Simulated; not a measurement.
**GaNCl (quartet): inputs that go wrong**

2 inputs are run for GaNCl (quartet) as typed; the log has to tell whether the result can be used and what must change.

The runs use an electronic-structure code, Gaussian basis; the settings change from run to run.

34 further runs of the same task are left out: 10 for a known fault of the program, 14 that didn't finish, 10 set aside as unsound or not needed. Runs told in other sessions of the task aren't counted.

## 1. The system

The geometry is a PBE0/def2-TZVP stationary point (not a proven minimum) of the parent state, kept for this charge and spin. No spin-orbit coupling is included. The filled d shell of Ga may be among the frozen orbitals whatever the setting's name suggests.

3 atoms, charge 0, spin multiplicity 4.

Atoms are counted from 1 here; the program's logs count them from 0.

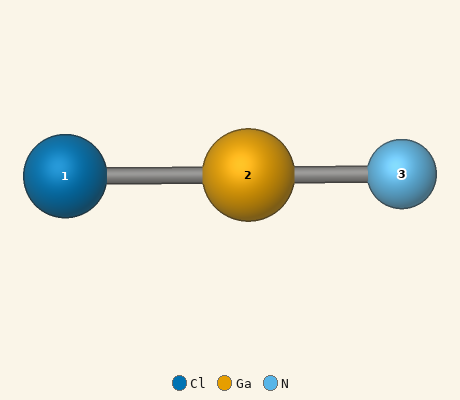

The structure; colours as in the key; atoms are numbered from 1 in the order of the file.

## 2. Try 1

File in.yaml:

```yaml
crystal:
  periodic: [false, false, false]
  atoms:
    - {symbol: Cl, position_ang: [0.000000, 0.000000, 1.987400]}
    - {symbol: Ga, position_ang: [0.000000, 0.000000, -0.114300]}
    - {symbol: N, position_ang: [0.000000, 0.000000, -1.873100]}
basis:
  gaussian: {orbitals: 6-31G}
magnetization: {spin_polarized: false, initial_magnetization: 3}
correlation: {active_space: {window: {electrons: 2, orbitals: 200}}}
```

On the command line:

```
$ dft run in.yaml --threads 1 --pin off --events-out ev --progress --plain --max-ram 2393MiB
```

The log of the run:

```text
Functional definition: HF
  name "HF"
  cite "Fock, Z. Phys. 61, 126 (1930) doi:10.1007/BF01340294"
  parent pbe
  exchange = exact_x
  correlation = 0
528 factors; integrals over basis functions are off by at most 3.6e-4 eV
mean field evaluation 1: about -66305.6607 eV, gradient 1.3e1 eV
mean field evaluation 2: about -66305.7134 eV, gradient 1.3e1 eV
mean field evaluation 4: about -66306.4797 eV, gradient 1.3e0 eV
mean field evaluation 8: about -66306.4958 eV, gradient 6.1e-2 eV
mean field evaluation 16: about -66302.6217 eV, gradient 1.7e1 eV
mean field evaluation 32: about -66306.4858 eV, gradient 6.7e-1 eV
mean field -66306.49582235 eV, -2436.7187773141 hartree, gradient 1.6e-6 eV, S^2 3.750000; 7 other end points of the search recorded, 0 dependent functions left out
reference -66306.49582235 eV, -2436.7187773141 hartree; 29, 26 occupied and 22, 25 virtual orbitals, 528 factors
Error: 2 electrons in 200 orbitals form no window around the highest filled level of the reference
```

Run time: 1.8 s. Hardware: 1 thread of Arm Neoverse V1, shared host.

**Diagnosis.** The run stopped with an error. The active window can't be built from these electrons and orbitals. Cure: choose counts that fit the spin, the electrons and the basis.

## 3. Try 2

File in.yaml:

```yaml
crystal:
  periodic: [false, false, false]
  atoms:
    - {symbol: Cl, position_ang: [0.000000, 0.000000, 1.987400]}
    - {symbol: Ga, position_ang: [0.000000, 0.000000, -0.114300]}
    - {symbol: N, position_ang: [0.000000, 0.000000, -1.873100]}
basis:
  gaussian: {orbitals: cc-pVDZ}
magnetization: {spin_polarized: false, initial_magnetization: 3}
correlation: {active_space: {ras: {orbitals: [6, 3, 30], electrons: 12, max_holes: 2, max_particles: 2}, fixed_orbitals: true}}
scf: {omitted_lower_state_checks: [cluster_reference]}
```

The command is unchanged.

The log of the run:

```text
Functional definition: HF
  name "HF"
  cite "Fock, Z. Phys. 61, 126 (1930) doi:10.1007/BF01340294"
  parent pbe
  exchange = exact_x
  correlation = 0
these checks for a lower state are left out or cut short: cluster_reference
656 factors; integrals over basis functions are off by at most 3.6e-4 eV
mean field evaluation 1: about -66315.2230 eV, gradient 1.3e1 eV
mean field evaluation 2: about -66315.2361 eV, gradient 1.3e1 eV
mean field evaluation 4: about -66316.0438 eV, gradient 1.2e0 eV
mean field evaluation 8: about -66316.0581 eV, gradient 1.2e-4 eV
mean field evaluation 16: about -66309.2964 eV, gradient 9.5e-2 eV
mean field evaluation 32: about -66303.4454 eV, gradient 3.5e1 eV
mean field evaluation 64: about -66315.7006 eV, gradient 7.1e0 eV
mean field evaluation 96: about -66308.2484 eV, gradient 1.3e1 eV
mean field evaluation 128: about -66314.7978 eV, gradient 1.9e-1 eV
mean field -66316.05808367 eV, -2437.0701839361 hartree, gradient 1.4e-6 eV, S^2 3.750000; 12 other end points of the search recorded, 0 dependent functions left out
reference -66316.05808367 eV, -2437.0701839361 hartree; 29, 26 occupied and 30, 33 virtual orbitals, 656 factors
Error: 12 electrons in 39 orbitals form no window around the highest filled level of the reference
```

It took 7.5 s on 1 thread of Arm Neoverse V1, shared host.

Diagnosis: The run stopped with an error. The electron count of the restricted space is wrong. Fix: count the correlated electrons again.

## 4. Summary

```
try                level                ended                                                               cause   time
  1  CASSCF(2,200)/6-31G  stopped by an error  the active window can't be built from these electrons and orbitals  1.8 s
  2         CISD/cc-pVDZ  stopped by an error                 the electron count of the restricted space is wrong  7.5 s
```

2 stopped by an error.
